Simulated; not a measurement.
# C2H7FSi: single points with varied inputs, part 2 of 2

Gaussian basis; the settings change from run to run. Earlier steps stand in the parts before.

**9. RPBE/ANO-RCC-VTZP**

This run has atoms shaken by 0.03 Å, a point charge of 1.00 e beside it, D4 dispersion, high accuracy.

in.yaml

```yaml
crystal:
  periodic: [false, false, false]
  atoms:
    - {symbol: C, position_ang: [-0.782243, 1.129958, 0.086883]}
    - {symbol: C, position_ang: [-0.526755, -0.275984, 0.280098]}
    - {symbol: F, position_ang: [-1.474976, -1.028811, -0.580541]}
    - {symbol: Si, position_ang: [1.253570, -0.861340, -0.188596]}
    - {symbol: H, position_ang: [-0.591042, 1.412190, -0.993767]}
    - {symbol: H, position_ang: [-1.907456, 1.425298, 0.280021]}
    - {symbol: H, position_ang: [-0.150012, 1.746303, 0.642609]}
    - {symbol: H, position_ang: [-0.758266, -0.625393, 1.259811]}
    - {symbol: H, position_ang: [2.192747, -0.211737, 0.758277]}
    - {symbol: H, position_ang: [1.509771, -0.517501, -1.577918]}
    - {symbol: H, position_ang: [1.308454, -2.293537, 0.005042]}
basis:
  gaussian: {orbitals: ANO-RCC-VTZP, point_charges: [{charge: 1.00, position_ang: [6.428, -0.782, 0.603]}]}
hamiltonian: {xc: {name: RPBE}, dispersion: d4}
accuracy: high
```

The run is started by

```sh
> dft run in.yaml --threads 2 --pin off --events-out ev --progress --plain --max-ram 4352MiB
```

Output:

```text
Functional definition: RPBE
  name "RPBE"
  cite "Hammer, Hansen & Nørskov, Phys. Rev. B 59, 7413 (1999) doi:10.1103/PhysRevB.59.7413"
  cite "Perdew, Burke & Ernzerhof, Phys. Rev. Lett. 77, 3865 (1996) doi:10.1103/PhysRevLett.77.3865"
  parameter kappa = 0.804
  parameter beta = 0.06672455060314922
  exchange = rpbe_x(kappa = kappa, mu = beta*pi^2/3)
  correlation = pbe_c(beta = beta)
4291 factors; integrals over basis functions are off by at most 3.4e-9 eV
mean field evaluation 1: about -12794.9646 eV, gradient 6.0e1 eV
mean field evaluation 2: about -12779.7820 eV, gradient 9.2e1 eV
mean field evaluation 4: about -12803.3881 eV, gradient 9.3e0 eV
mean field evaluation 8: about -12803.5347 eV, gradient 1.6e-1 eV
mean field evaluation 16: about -12803.5347 eV, gradient 7.3e-6 eV
mean field -12803.53473576 eV, -470.5212229916 hartree, gradient 2.0e-8 eV, S^2 0.000000; 0 other end points of the search recorded, 0 dependent functions left out
reference -12803.53474247 eV, -470.5212232383 hartree; 21, 21 occupied and 201, 201 virtual orbitals, 4291 factors
Total energy: -12804.24927176 eV, -470.5474817053 hartree
Relativity: scalar
```

It took 1.8 min on 2 threads of Arm Neoverse V1, shared host; peak memory 1.5 GiB.

**10. wB97X-V/cc-pVDZ**

Options: coordinates scaled by 1.25, the search for lower states set to off.

in.yaml

```yaml
crystal:
  periodic: [false, false, false]
  atoms:
    - {symbol: C, position_ang: [-0.991381, 1.461173, 0.063652]}
    - {symbol: C, position_ang: [-0.694455, -0.385216, 0.314914]}
    - {symbol: F, position_ang: [-1.809703, -1.283784, -0.695633]}
    - {symbol: Si, position_ang: [1.507833, -1.102240, -0.221376]}
    - {symbol: H, position_ang: [-0.722858, 1.833808, -1.222163]}
    - {symbol: H, position_ang: [-2.289980, 1.779736, 0.343099]}
    - {symbol: H, position_ang: [-0.185411, 2.184710, 0.896745]}
    - {symbol: H, position_ang: [-0.983675, -0.729716, 1.610450]}
    - {symbol: H, position_ang: [2.707529, -0.242052, 0.910813]}
    - {symbol: H, position_ang: [1.890538, -0.649634, -1.981482]}
    - {symbol: H, position_ang: [1.653312, -2.938032, 0.006734]}
basis:
  gaussian: {orbitals: cc-pVDZ}
hamiltonian: {xc: {name: wB97X-V}}
scf: {lower_state_search: off}
output: {forces: true}
```

The command is unchanged.

Output:

```text
Functional definition: wB97X-V
  name "wB97X-V"
  cite "Mardirossian & Head-Gordon, Phys. Chem. Chem. Phys. 16, 9904 (2014) doi:10.1039/C3CP54374A"
  cite "Becke, J. Chem. Phys. 107, 8554 (1997) doi:10.1063/1.475007"
  cite "Vydrov & Van Voorhis, J. Chem. Phys. 133, 244103 (2010) doi:10.1063/1.3521275"
  parameter omega = 0.3/bohr
  parameter cx = 0.167
  parameter cx1 = 0.603
  parameter cx2 = 1.194
  parameter css0 = 0.556
  parameter css1 = -0.257
  parameter cos0 = 1.219
  parameter cos1 = -1.850
  parameter b = 6.0
  parameter c = 0.01
  exchange = spin_sum(e_x_unif_sr(omega)*poly(b97_u_x, 1 - cx, cx1, cx2)) + cx*exact_x_sr(omega) + exact_x_lr(omega)
  correlation = spin_sum(e_c_pw_same_spin*poly(b97_u_same, css0, css1))
      + integral(e_c_pw_opposite_spin*poly(b97_u_opposite, cos0, cos1)) + vv10(b, c)
these checks for a lower state are left out or cut short: stability, starts, cluster_reference, orbital_swaps, neighbouring_geometries, increment
886 factors; integrals over basis functions are off by at most 1.4e-3 eV
303 factors; integrals over basis functions are off by at most 1.4e-5 eV
mean field evaluation 1: about -12767.9381 eV, gradient 3.4e1 eV
mean field evaluation 2: about -12766.4413 eV, gradient 5.0e1 eV
mean field evaluation 4: about -12770.5316 eV, gradient 2.3e0 eV
mean field evaluation 8: about -12770.6288 eV, gradient 1.4e-1 eV
mean field evaluation 16: about -12770.6289 eV, gradient 1.1e-4 eV
mean field -12770.62893543 eV, -469.3119571340 hartree, gradient 2.7e-6 eV, S^2 0.000000; 0 other end points of the search recorded, 0 dependent functions left out
the calculation of the forces begins
reference -12770.62893347 eV, -469.3119570617 hartree; 21, 21 occupied and 74, 74 virtual orbitals, 886 factors
Total energy: -12770.62893347 eV, -469.3119570617 hartree
Atom 0 at    -0.991381     1.461173     0.063652 Å, force    -0.293763     0.468206    -0.254524 eV/Å
Atom 1 at    -0.694455    -0.385216     0.314914 Å, force    -1.278864     0.094390     0.447067 eV/Å
Atom 2 at    -1.809703    -1.283784    -0.695633 Å, force     3.301127     2.702911     2.936303 eV/Å
Atom 3 at     1.507833    -1.102240    -0.221376 Å, force    -0.126071    -0.005280    -0.234561 eV/Å
Atom 4 at    -0.722858     1.833808    -1.222163 Å, force    -0.878748    -1.450202     4.334880 eV/Å
Atom 5 at    -2.289980     1.779736     0.343099 Å, force     4.375848    -1.258975    -0.929196 eV/Å
Atom 6 at    -0.185411     2.184710     0.896745 Å, force    -2.594229    -2.639453    -2.699221 eV/Å
Atom 7 at    -0.983675    -0.729716     1.610450 Å, force     0.712987     1.067618    -4.411439 eV/Å
Atom 8 at     2.707529    -0.242052     0.910813 Å, force    -2.186648    -1.483436    -1.961005 eV/Å
Atom 9 at     1.890538    -0.649634    -1.981482 Å, force    -0.714898    -0.792381     3.155311 eV/Å
Atom 10 at     1.653312    -2.938032     0.006734 Å, force    -0.316739     3.296601    -0.383614 eV/Å
Dipole moment:     0.396847     0.345812     0.303455 e Å
Checks for a lower state left out: stability, starts, cluster_reference, orbital_swaps, neighbouring_geometries, increment
```

Run time: 6 s. Hardware: 2 threads of Arm Neoverse V1, shared host.

Largest force 5.179 eV/Å, dipole 2.92 D.

**11. All runs side by side**

```tsv
level	charge	multiplicity	geometry	functions	energy (eV)	time
B2PLYP/x2c-TZVPPall	0	1	shaken	233	-12776.583	8.5 s
B3LYP5/x2c-TZVPPall	1	2	relaxed, point charge	233	-12787.651	18 s
RPA/def2-mTZVPP	-1	2	relaxed	124	-12764.293	13 s
PBE0-DH/aug-cc-pVDZ	0	3	scaled	159	-12765.508	30 s
r2SCANh/def2-TZVPP	0	1	relaxed, point charge	233	-12781.896	7 s
SVWN5/def2-mTZVP	1	2	relaxed	100	-12703.969	3.4 s
revPBE/def2-SVPD	1	2	relaxed, point charge	143	-12758.520	16 s
RPBE/ANO-RCC-VTZP	0	1	shaken, point charge	222	-12804.249	1.8 min
wB97X-V/cc-pVDZ	0	1	scaled	95	-12770.629	6 s
```

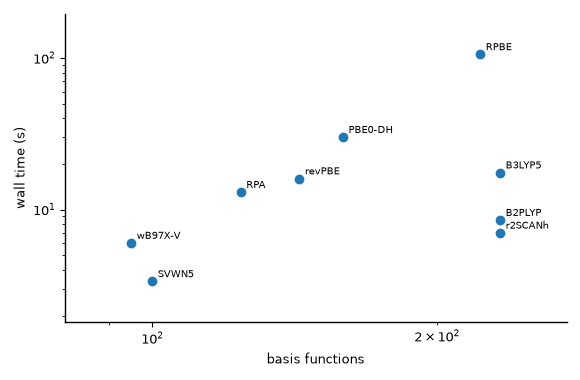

Wall time against the number of basis functions (shared host).

**12. What came out**

This closing draws on all 2 parts.

| quantity | value |
| --- | --- |
| runs | 9 |
| quickest | SVWN5/def2-mTZVP, 3.4 s |
| slowest | RPBE/ANO-RCC-VTZP, 1.8 min |

The runs differ in state or geometry as well as level, so their energies can't be set against each other. RPBE/ANO-RCC-VTZP took 31 times as long as SVWN5/def2-mTZVP. The jobs differ in tasks and options as well as level.
